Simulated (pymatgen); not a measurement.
# Diffraction lines of NaTiSi₂O₆

NaTiSi₂O₆, monoclinic, space group C2/c (No. 15), a = 9.702 Å, b = 8.880 Å, c = 5.304 Å and β = 106.8°. What is shown is a simulation from the crystal structure: Cr Kα radiation (2.2910 Å), from 5° to 65°, kinematic theory, B factors of 0.3 to 0.4 Å². Only the 25 strongest lines are included.

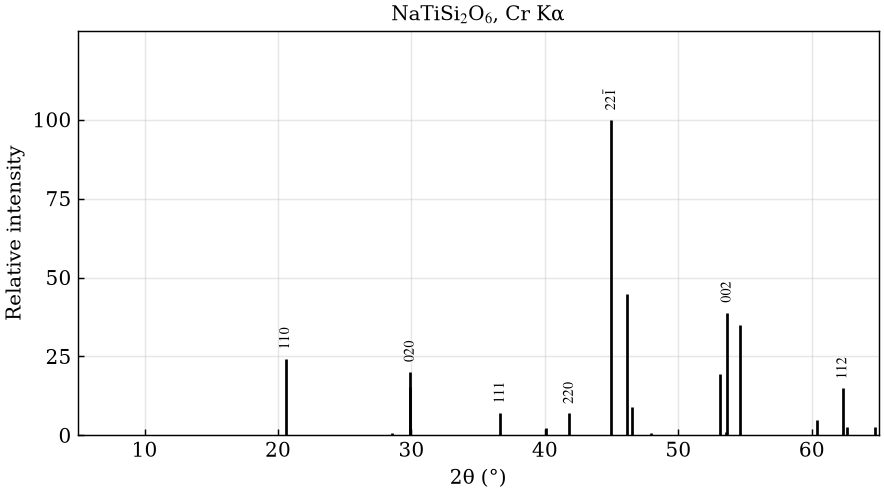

The strongest line is (221̄) at 2θ = 44.94°, which by Bragg's law belongs to a spacing of 2.997 Å. The next strongest, (310) at 46.15°, reaches 45 % of it. h + k is even for every line, because the cell is C-centred. Towards low angles the pattern ends with (110) at 20.56°, from planes 6.418 Å apart. (020) and (111̄) lie only 0.018° apart near 29.9°, so a laboratory diffractometer would show them as one peak.

The nine strongest lines:

| 2θ (°) | d (Å) | hkl | planes | relative intensity |
| --- | --- | --- | --- | --- |
| 20.56 | 6.418 | 110 | 4 | 24 |
| 29.90 | 4.440 | 020 | 2 | 20 |
| 29.92 | 4.437 | 111̄ | 4 | 15 |
| 44.94 | 2.997 | 221̄ | 4 | 100 |
| 46.15 | 2.923 | 310 | 4 | 45 |
| 53.10 | 2.563 | 131̄ | 4 | 19 |
| 53.65 | 2.539 | 002 | 2 | 39 |
| 54.63 | 2.496 | 221 | 4 | 35 |
| 62.31 | 2.214 | 112 | 4 | 15 |

Run time: 1.2 s on 1 thread of Arm Neoverse V2, shared host (pymatgen, X-ray powder pattern, NaTiSi2O6).
